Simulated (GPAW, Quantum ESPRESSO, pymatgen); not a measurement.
# SnSe2: relaxed cells against the measured structure

The experiment: a structure determination of SnSe2 (doi:10.1016/0925-8388(92)90566-r, 1992; from the Crystallography Open Database) gives coordinates of symmetry P-3m1 and, in the standard setting, a = 3.8110 Å, c = 6.1360 Å; the temperature isn't stated. Of 3 other database entries left by a screen for date, conditions and known doubts (one for each paper, copies merged, outliers from papers on other subjects dropped), 3 agree within 0.3 % on the edges; their volumes differ by -0.3 to +0.1 %. An edge of 3.811 Å at 300 K is reported in arxiv:1803.05430. The calculations give a static lattice, without the thermal and zero-point expansion that the measured cell holds, so a cell somewhat smaller than measured can be the better one. The base settings aren't converged: a higher cutoff moves the PBE volume by -2.9 %. How near does each level of theory come, and at what cost?

Main program and level: Quantum ESPRESSO 7.5; plane-wave DFT, scalar-relativistic, without spin-orbit coupling; levels PBE, PBEsol, LDA, vdW-DF-cx, rVV10 and PBE-D3(BJ), program as each step says.

### 1. Set-up

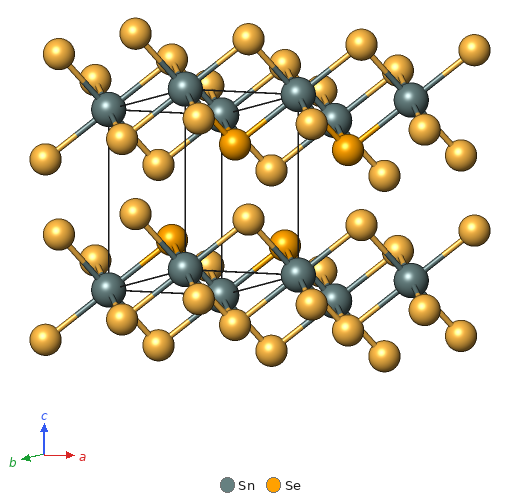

The starting structure, seen from a free direction (tin teal, selenium orange). 2×1×1 cells are drawn. Some periodic images of atoms are drawn too.

### 2. PBE, the base run (Quantum ESPRESSO, GBRV 1.5 ultrasoft)

PBE is the base level; it sets the cell against which the other runs are read. The cutoff is 544 eV.

The input, pw.in:

```
&control
  calculation = 'vc-relax'
  pseudo_dir = './'
  outdir = './tmp'
  disk_io = 'none'
  tstress = .true.
  tprnfor = .true.
  forc_conv_thr = 3.89e-04
  etot_conv_thr = 1.0e-4
  nstep = 60
/
&system
  ibrav = 0
  nat = 3
  ntyp = 2
  ecutwfc = 40
  ecutrho = 240
  occupations = 'smearing'
  smearing = 'fd'
  degauss = 0.00367
/
&electrons
  conv_thr = 1.5e-08
  mixing_beta = 0.4
  electron_maxstep = 120
/
&ions
/
&cell
  press_conv_thr = 0.15
/
ATOMIC_SPECIES
  Sn 118.710 sn_pbe_v1.4.uspp.F.UPF
  Se 78.971 se_pbe_v1.uspp.F.UPF
CELL_PARAMETERS angstrom
  3.81100000 0.00000000 0.00000000
  -1.90550000 3.30042281 0.00000000
  0.00000000 0.00000000 6.13600000
ATOMIC_POSITIONS crystal
  Sn 0.00000000 0.00000000 0.00000000
  Se 0.33333333 0.66666667 0.24900000
  Se 0.66666667 0.33333333 0.75100000
K_POINTS automatic
  8 8 5 0 0 0
```

Started as:

```
$ OMP_NUM_THREADS=1 mpirun -n 4 pw.x -nk 4 -in pw.in > pw.x.log
```

What it wrote:

```text
Program PWSCF v.7.5 starts

     This program is part of the open-source Quantum ESPRESSO suite
     for quantum simulation of materials; please cite
         "P. Giannozzi et al., J. Phys.:Condens. Matter 21 395502 (2009);
         "P. Giannozzi et al., J. Phys.:Condens. Matter 29 465901 (2017);
         "P. Giannozzi et al., J. Chem. Phys. 152 154105 (2020);
          URL
     in publications or presentations arising from this work. More details at

     Parallel version (MPI & OpenMP), running on       4 processor cores
     Number of MPI processes:                 4
     Threads/MPI process:                     1

     MPI processes distributed on     1 nodes
     2583 MiB available memory on the printing compute node when the environment starts

     Current dimensions of program PWSCF are:
     Max number of different atomic species (ntypx) = 10
     Max number of k-points (npk) =  40000
     Max angular momentum in pseudopotentials (lmaxx) =  4
     Message from routine setup:
     using ibrav=0 with symmetry is DISCOURAGED, use correct ibrav instead

     K-points division:     npool     =       4
     Subspace diagonalization in iterative solution of the eigenvalue problem:
     a serial algorithm will be used

     G-vector sticks info
     --------------------
     sticks:   dense  smooth     PW     G-vecs:    dense   smooth      PW
     Sum         847     583    163                32631    17837    2875

     Using Slab Decomposition

     bravais-lattice index     =            0
     lattice parameter (alat)  =       7.2017  a.u.
     unit-cell volume          =     520.8234 (a.u.)^3
     number of atoms/cell      =            3
     number of atomic types    =            2
     number of electrons       =        26.00
     number of Kohn-Sham states=           17
     kinetic-energy cutoff     =      40.0000  Ry
     charge density cutoff     =     240.0000  Ry
     scf convergence threshold =      1.5E-08
     mixing beta               =       0.4000
     number of iterations used =            8  plain     mixing
     energy convergence thresh.=      1.0E-04
     force convergence thresh. =      3.9E-04
     press convergence thresh. =      1.5E-01
     Exchange-correlation= SLA  PW   PBE  PBE
                           (   1   4   3   4   0   0   0)
     nstep                     =           60

     celldm(1)=   7.201746  celldm(2)=   0.000000  celldm(3)=   0.000000
     celldm(4)=   0.000000  celldm(5)=   0.000000  celldm(6)=   0.000000

     crystal axes: (cart. coord. in units of alat)
               a(1) = (   1.000000   0.000000   0.000000 )
               a(2) = (  -0.500000   0.866025   0.000000 )
               a(3) = (   0.000000   0.000000   1.610076 )

     reciprocal axes: (cart. coord. in units 2 pi/alat)
               b(1) = (  1.000000  0.577350 -0.000000 )
               b(2) = (  0.000000  1.154701  0.000000 )
               b(3) = (  0.000000 -0.000000  0.621089 )

     PseudoPot. # 1 for Sn read from file:
     ./sn_pbe_v1.4.uspp.F.UPF
     Pseudo is Ultrasoft + core correction, Zval = 14.0
     Generated by new atomic code, or converted to UPF format
     Using radial grid of  891 points,  6 beta functions with:
                l(1) =   0
                l(2) =   0
                l(3) =   1
                l(4) =   1
                l(5) =   2
                l(6) =   2
     Q(r) pseudized with  8 coefficients,  rinner =    1.350   1.350   1.350
                                                       1.350   1.350

     PseudoPot. # 2 for Se read from file:
     ./se_pbe_v1.uspp.F.UPF
     Pseudo is Ultrasoft + core correction, Zval =  6.0
     Generated by new atomic code, or converted to UPF format
     Using radial grid of  877 points,  6 beta functions with:
                l(1) =   0
                l(2) =   0
                l(3) =   1
                l(4) =   1
[...]
Q(r) pseudized with  8 coefficients,  rinner =    1.300   1.300   1.300
                                                       1.300   1.300

     atomic species   valence    mass     pseudopotential
     Sn               14.00   118.71000     Sn( 1.00)
     Se                6.00    78.97100     Se( 1.00)

     12 Sym. Ops., with inversion, found

   Cartesian axes

     site n.     atom                  positions (alat units)
         1        Sn     tau(   1) = (   0.0000000   0.0000000   0.0000000  )
         2        Se     tau(   2) = (  -0.0000000   0.5773503   0.4009089  )
         3        Se     tau(   3) = (   0.5000000   0.2886751   1.2091671  )

     number of k points=    40  Fermi-Dirac smearing, width (Ry)=  0.0037
     [... k-point list left out ...]

     Dense  grid:    32631 G-vectors     FFT dimensions: (  36,  36,  60)

     Smooth grid:    17837 G-vectors     FFT dimensions: (  30,  30,  48)

     Estimated max dynamical RAM per process >      58.15 MB

     Estimated total dynamical RAM >     208.71 MB

     Initial potential from superposition of free atoms

     starting charge      24.9998, renormalised to      26.0000
     Starting wfcs are   17 randomized atomic wfcs

     total cpu time spent up to now is        1.0 secs

     per-process dynamical memory:    50.5 Mb

     Self-consistent Calculation

[...]
press convergence thresh. =      1.5E-01
     Exchange-correlation= SLA  PW   PBE  PBE
                           (   1   4   3   4   0   0   0)

     celldm(1)=   7.201746  celldm(2)=   0.000000  celldm(3)=   0.000000
     celldm(4)=   0.000000  celldm(5)=   0.000000  celldm(6)=   0.000000

     crystal axes: (cart. coord. in units of alat)
               a(1) = (   1.017347   0.000000  -0.000000 )
               a(2) = (  -0.508674   0.881049   0.000000 )
               a(3) = (  -0.000000  -0.000000   1.712525 )

     reciprocal axes: (cart. coord. in units 2 pi/alat)
               b(1) = (  0.982948  0.567505  0.000000 )
               b(2) = ( -0.000000  1.135011  0.000000 )
               b(3) = (  0.000000  0.000000  0.583933 )

     PseudoPot. # 1 for Sn read from file:
     ./sn_pbe_v1.4.uspp.F.UPF
     Pseudo is Ultrasoft + core correction, Zval = 14.0
     Generated by new atomic code, or converted to UPF format
     Using radial grid of  891 points,  6 beta functions with:
[...]
Q(r) pseudized with  8 coefficients,  rinner =    1.350   1.350   1.350
                                                       1.350   1.350

     PseudoPot. # 2 for Se read from file:
     ./se_pbe_v1.uspp.F.UPF
     Pseudo is Ultrasoft + core correction, Zval =  6.0
     Generated by new atomic code, or converted to UPF format
     Using radial grid of  877 points,  6 beta functions with:
[...]
l(2) =   0
                l(3) =   1
                l(4) =   1
                l(5) =   2
                l(6) =   2
     Q(r) pseudized with  8 coefficients,  rinner =    1.300   1.300   1.300
                                                       1.300   1.300

     atomic species   valence    mass     pseudopotential
     Sn               14.00   118.71000     Sn( 1.00)
     Se                6.00    78.97100     Se( 1.00)

     12 Sym. Ops., with inversion, found

   Cartesian axes

     site n.     atom                  positions (alat units)
         1        Sn     tau(   1) = (  -0.0000000  -0.0000000   0.0000000  )
         2        Se     tau(   2) = (  -0.0000000   0.5873658   0.4176989  )
         3        Se     tau(   3) = (   0.5086737   0.2936829   1.2948258  )

     number of k points=    40  Fermi-Dirac smearing, width (Ry)=  0.0037
     [... k-point list left out ...]

     Dense  grid:    35953 G-vectors     FFT dimensions: (  40,  40,  64)

     Smooth grid:    19591 G-vectors     FFT dimensions: (  30,  30,  50)

     Estimated max dynamical RAM per process >      65.21 MB

     Estimated total dynamical RAM >     234.49 MB

     Initial potential from superposition of free atoms

     starting charge      24.9998, renormalised to      26.0000
     Starting wfcs are   17 randomized atomic wfcs

[...]
per-process dynamical memory:    59.3 Mb

     Self-consistent Calculation

[...]
c_bands:  1 eigenvalues not converged
     c_bands:  1 eigenvalues not converged
     c_bands:  1 eigenvalues not converged
     c_bands:  1 eigenvalues not converged
[...]
total energy              =    -246.51746307 Ry
[...]
iteration #  8     ecut=    40.00 Ry     beta= 0.40
     Davidson diagonalization with overlap
     ethr =  1.12E-09,  avg # of iterations =  6.5

     total cpu time spent up to now is       98.4 secs

     total energy              =    -246.51746342 Ry
     estimated scf accuracy    <       0.00000004 Ry

     iteration #  9     ecut=    40.00 Ry     beta= 0.40
     Davidson diagonalization with overlap
     ethr =  1.41E-10,  avg # of iterations =  5.5

     total cpu time spent up to now is       99.5 secs

     total energy              =    -246.51746345 Ry
     estimated scf accuracy    <       0.00000001 Ry

     iteration # 10     ecut=    40.00 Ry     beta= 0.40
     Davidson diagonalization with overlap
     ethr =  4.16E-11,  avg # of iterations =  2.9

     total cpu time spent up to now is      100.3 secs

     total energy              =    -246.51746346 Ry
     estimated scf accuracy    <          1.6E-10 Ry

     iteration # 11     ecut=    40.00 Ry     beta= 0.40
     Davidson diagonalization with overlap
     ethr =  6.13E-13,  avg # of iterations = 10.8

     total cpu time spent up to now is      102.5 secs

     total energy              =    -246.51746346 Ry
     estimated scf accuracy    <          1.7E-10 Ry

     iteration # 12     ecut=    40.00 Ry     beta= 0.40
     Davidson diagonalization with overlap
     ethr =  6.13E-13,  avg # of iterations =  2.2

     total cpu time spent up to now is      103.2 secs

     End of self-consistent calculation
     [... eigenvalues left out ...]
     the Fermi energy is     5.7641 ev

!    total energy              =    -246.51746346 Ry
     estimated scf accuracy    <          5.7E-12 Ry
     smearing contrib. (-TS)   =      -0.00000517 Ry
     internal energy E=F+TS    =    -246.51745828 Ry

     The total energy is F=E-TS. E is the sum of the following terms:
     one-electron contribution =    -104.13434562 Ry
     hartree contribution      =      66.05203618 Ry
     xc contribution           =    -102.41295341 Ry
     ewald contribution        =    -106.02219544 Ry

     convergence has been achieved in  12 iterations

     Forces acting on atoms (cartesian axes, Ry/au):

     atom    1 type  1   force =     0.00000000    0.00000000    0.00000000
     atom    2 type  2   force =    -0.00000000   -0.00000000   -0.00007941
     atom    3 type  2   force =     0.00000000    0.00000000    0.00007941

     Total force =     0.000112     Total SCF correction =     0.000004

     Computing stress (Cartesian axis) and pressure

          total   stress  (Ry/bohr**3)                   (kbar)     P=        1.54
   0.00000446  -0.00000000   0.00000000            0.66       -0.00        0.00
  -0.00000000   0.00000446   0.00000000           -0.00        0.66        0.00
  -0.00000000  -0.00000000   0.00002239           -0.00       -0.00        3.29

     Message from routine punch:
     Nothing written, as per user request (disk_io='none')

     [... timings left out ...]
=------------------------------------------------------------------------------=
   JOB DONE.
=------------------------------------------------------------------------------=
```

It took 1.7 min on 4 MPI ranks of Arm Neoverse V1, shared host; peak memory 0.44 GiB.

Step by step:

```
step  energy less that of the first step (eV)  largest force (eV/Å)  volume (Å³)
   1                                   0.0000                0.7982        77.18
   2                                  -0.0765                0.3432        79.40
   3                                  -0.1033                0.0394        81.62
   4                                  -0.1041                0.0817        82.02
   5                                  -0.1048                0.0970        82.35
   6                                  -0.1059                0.0997        82.78
   7                                  -0.1074                0.0871        83.37
   8                                  -0.1092                0.0512        84.13
   9                                  -0.1106                0.0078        84.90
  10                                  -0.1113                0.0324        85.05
  11                                  -0.1122                0.0522        85.00
  12                                  -0.1126                0.0357        84.86
  13                                  -0.1127                0.0111        84.86
  14                                  -0.1127                0.0010        84.91
  15                                  -0.1127                0.0006        84.96
  16                                  -0.1177                0.0020        84.96
```

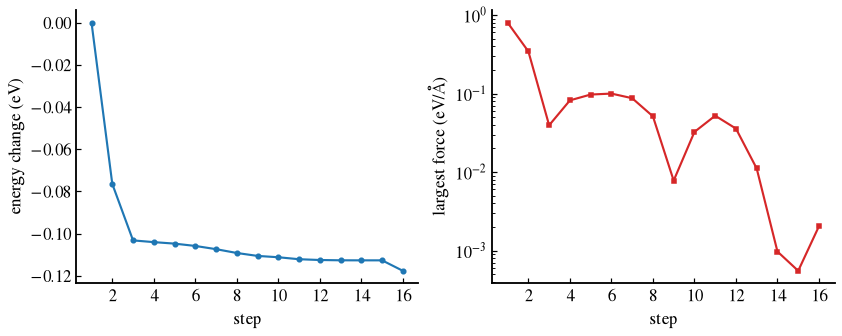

Energy and largest force along the relaxation.

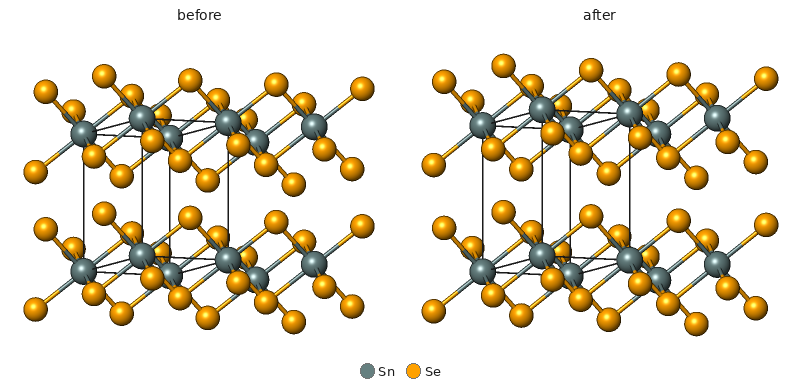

The structure before and after the relaxation, drawn at the same scale.

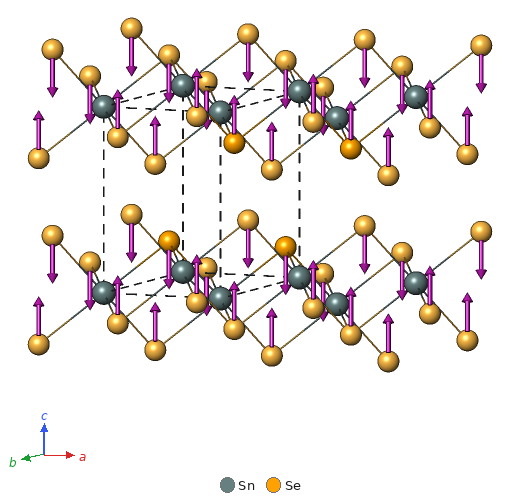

Displacements in the relaxation, exaggerated, measured against the changing cell; the longest in the cell stands for 0.03 Å. 2×1×1 cells are drawn. Some periodic images of atoms are drawn too.

```csv
"conventional cell, symmetrised",before,after,change
a (Å),3.811,3.877,+1.7 %
b (Å),3.811,3.877,+1.7 %
c (Å),6.136,6.526,+6.4 %
volume (Å³/atom),25.73,28.32,+10.1 %
```

The atoms that moved most (Å, as changes of fractional coordinates times the final cell):

```
atom     dx     dy      dz  length
 Se2  0.000  0.000  -0.033   0.033
 Se3  0.000  0.000   0.033   0.033
```

The relaxed structure:

```
CELL_PARAMETERS angstrom
3.87711 0.00000 0.00000
-1.93856 3.35768 0.00000
0.00000 0.00000 6.52643
ATOMIC_POSITIONS crystal
Sn 0.00000 0.00000 0.00000
Se 0.33333 0.66667 0.24391
Se 0.66667 0.33333 0.75609
```

Quantum ESPRESSO ends a cell relaxation with one calculation on a basis chosen anew, whose energy isn't comparable with those of the walk. The program keeps the symmetry of the start, so no distortion to lower symmetry was tested.

Conventional cell: a = 3.8771 Å (+1.73 %), c = 6.5264 Å (+6.36 %); volume 28.321 Å³ an atom.

PBE: volume error +10.1 %.

### 3. PBEsol

PBEsol was built with lattice constants of solids in mind.

pw.in, as its differences from that of step 2:

```diff
@@ -32,4 +32,4 @@
 ATOMIC_SPECIES
-  Sn 118.710 sn_pbe_v1.4.uspp.F.UPF
-  Se 78.971 se_pbe_v1.uspp.F.UPF
+  Sn 118.710 sn_pbesol_v1.4.uspp.F.UPF
+  Se 78.971 se_pbesol_v1.uspp.F.UPF
 CELL_PARAMETERS angstrom
```

What it wrote:

```text
[banner, memory and clock lines left out]
Program PWSCF v.7.5 starts

          URL

     Message from routine setup:
     using ibrav=0 with symmetry is DISCOURAGED, use correct ibrav instead

     G-vector sticks info

     bravais-lattice index     =            0
     lattice parameter (alat)  =       7.2017  a.u.
     unit-cell volume          =     520.8234 (a.u.)^3
     number of atoms/cell      =            3
[...]
Total force =     0.000072     Total SCF correction =     0.000006

     Computing stress (Cartesian axis) and pressure

          total   stress  (Ry/bohr**3)                   (kbar)     P=       -0.21
[...]
-0.00000000  -0.00000159  -0.00000000           -0.00       -0.23       -0.00
  -0.00000000  -0.00000000  -0.00000103           -0.00       -0.00       -0.15

     Message from routine punch:
     Nothing written, as per user request (disk_io='none')

     [... timings left out ...]
[key lines of the parts left out:]
!    total energy              =    -245.59181772 Ry
the Fermi energy is     6.8342 ev
convergence has been achieved in  10 iterations
```

Wall time 1.9 min (4 MPI ranks); peak memory 0.41 GiB; 7.5 min of CPU time.

Conventional cell: a = 3.8194 Å (+0.22 %), c = 6.1272 Å (-0.14 %); volume 25.802 Å³ an atom.

PBEsol: volume error +0.3 %, against +10.1 % for PBE; the edges move by 6.12 % at most.

### 4. LDA

LDA binds too strongly as a rule, so it should give a small cell.

pw.in, as its differences from that of step 3:

```diff
@@ -32,4 +32,4 @@
 ATOMIC_SPECIES
-  Sn 118.710 sn_pbesol_v1.4.uspp.F.UPF
-  Se 78.971 se_pbesol_v1.uspp.F.UPF
+  Sn 118.710 sn_lda_v1.4.uspp.F.UPF
+  Se 78.971 se_lda_v1.uspp.F.UPF
 CELL_PARAMETERS angstrom
```

What it wrote:

```text
[banner, memory and clock lines left out]
Program PWSCF v.7.5 starts

          URL

     Message from routine setup:
     using ibrav=0 with symmetry is DISCOURAGED, use correct ibrav instead

     G-vector sticks info

     bravais-lattice index     =            0
     lattice parameter (alat)  =       7.2017  a.u.
     unit-cell volume          =     520.8234 (a.u.)^3
     number of atoms/cell      =            3
[...]
Total force =     0.000098     Total SCF correction =     0.000002

     Computing stress (Cartesian axis) and pressure

          total   stress  (Ry/bohr**3)                   (kbar)     P=        1.74
[...]
0.00000000   0.00000655   0.00000000            0.00        0.96        0.00
  -0.00000000  -0.00000000   0.00002230           -0.00       -0.00        3.28

     Message from routine punch:
     Nothing written, as per user request (disk_io='none')

     [... timings left out ...]
[key lines of the parts left out:]
!    total energy              =    -245.34059511 Ry
the Fermi energy is     7.5930 ev
convergence has been achieved in  10 iterations
```

Run time: 1.7 min. Hardware: 4 MPI ranks; peak memory 0.41 GiB.

Conventional cell: a = 3.8089 Å (-0.06 %), c = 5.7946 Å (-5.56 %); volume 24.268 Å³ an atom.

LDA: volume error -5.7 %, against +10.1 % for PBE; the edges move by 11.21 % at most.

(Part 1 of 2 ends here.)

[Logs are printed without paths, hosts, clocks, repeated set-up lines and the standing remarks that a program may print on its own settings, such as how far it seeks lower states.]

[Hosts, paths, dates, database ids (printed as entryN), source tags and the programs' standing remarks are cut or masked in the printed files.]

[Quantum ESPRESSO's closing line is left out.]
